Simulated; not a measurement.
## Single-point calculation of C₂HgN₂

C₂HgN₂ (Hg(CN)2), computed with RKS B3LYP-D4/def2-TZVP.

The geometry comes from this level: B3LYP-D4/def2-SVP.

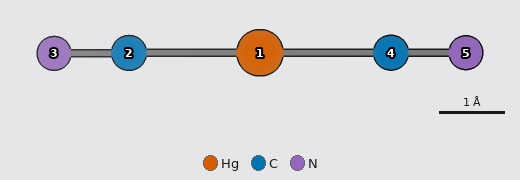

**Figure 1.** The input geometry (ball-and-stick view, seen on its broad side; atoms are numbered from 1 in the order of the input). Sticks mark near contacts. Bond lengths as drawn: C–Hg 2.03 Å and C–N 1.16 Å.

Results in brief

```tsv
quantity	value
outcome	converged
total energy	−9232.6660 eV
mean-field energy	−9232.4778 eV
dispersion energy	−0.1881 eV
SCF solution under orbital rotations	stable
HOMO	−9.84 eV
LUMO	−2.64 eV
hardware	4 threads of Intel Xeon @ 2.50GHz, 31 GiB of memory available, shared host
wall time	1.6 s (CPU time 5.5 s)
peak memory	0.32 GiB
```

Input file
```yaml
crystal:
  periodic: [false, false, false]
  atoms:
    - {symbol: Hg, position_ang: [0.001934, 0.000997, -0.000006]}
    - {symbol: C, position_ang: [0.002713, 0.011661, 2.029562]}
    - {symbol: N, position_ang: [-0.002191, 0.016905, 3.190990]}
    - {symbol: C, position_ang: [-0.000377, -0.010481, -2.029565]}
    - {symbol: N, position_ang: [-0.002079, -0.019092, -3.190981]}
basis:
  gaussian: {orbitals: def2-TZVP, initial_orbitals: start.molden}
hamiltonian: {xc: {name: B3LYP}, dispersion: d4}
scf: {omitted_lower_state_checks: [starts]}
output: {orbitals: {seedname: orbitals}}
```

Launched with:
```bash
dft run in.yaml --threads 4 --pin off --events-out ev --progress --plain --max-ram 3916MiB
```

What the program printed
```
Functional definition: B3LYP
  name "B3LYP"
  cite "Stephens, Devlin, Chabalowski & Frisch, J. Phys. Chem. 98, 11623 (1994) doi:10.1021/j100096a001"
  cite "Becke, Phys. Rev. A 38, 3098 (1988) doi:10.1103/PhysRevA.38.3098"
  cite "Lee, Yang & Parr, Phys. Rev. B 37, 785 (1988) doi:10.1103/PhysRevB.37.785"
  cite "Vosko, Wilk & Nusair, Can. J. Phys. 58, 1200 (1980) doi:10.1139/p80-159"
  parameter a0 = 0.2
  parameter ax = 0.72
  parameter ac = 0.81
  exchange = (1 - a0 - ax)*slater_x + ax*b88_x + a0*exact_x
  correlation = (1 - ac)*vwn_rpa_c + ac*lyp_c
these checks for a lower state are left out or cut short: starts
1089 factors; their error is unknown
mean field evaluation 1: about -9232.3839 eV, gradient 7.4e0 eV
mean field evaluation 2: about -9232.4436 eV, gradient 5.5e-2 eV
mean field evaluation 4: about -9232.4776 eV, gradient 7.1e-5 eV
mean field -9232.47757392 eV, -339.2872928434 hartree, gradient 1.5e-5 eV, S^2 0.000000; 0 other end points of the search recorded, 0 dependent functions left out
reference -9232.47780895 eV, -339.2873014807 hartree; 23, 23 occupied and 144, 144 virtual orbitals, 1089 factors
Total energy: -9232.66595405 eV, -339.2942156854 hartree
Checks for a lower state left out: starts
```

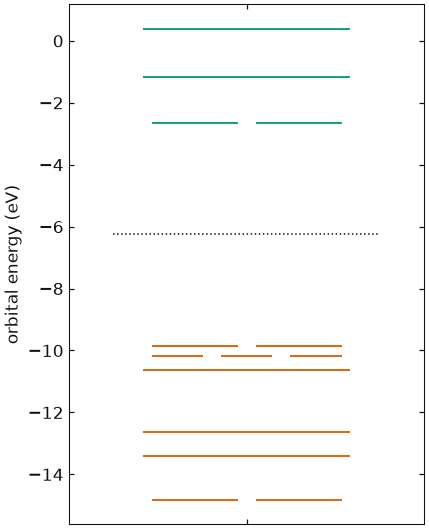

**Figure 2.** Orbital energies near the frontier; the dotted line parts filled from empty levels, and levels within 0.02 eV of each other stand side by side. Highest filled −9.84 eV, lowest empty −2.64 eV, 7.20 eV apart.
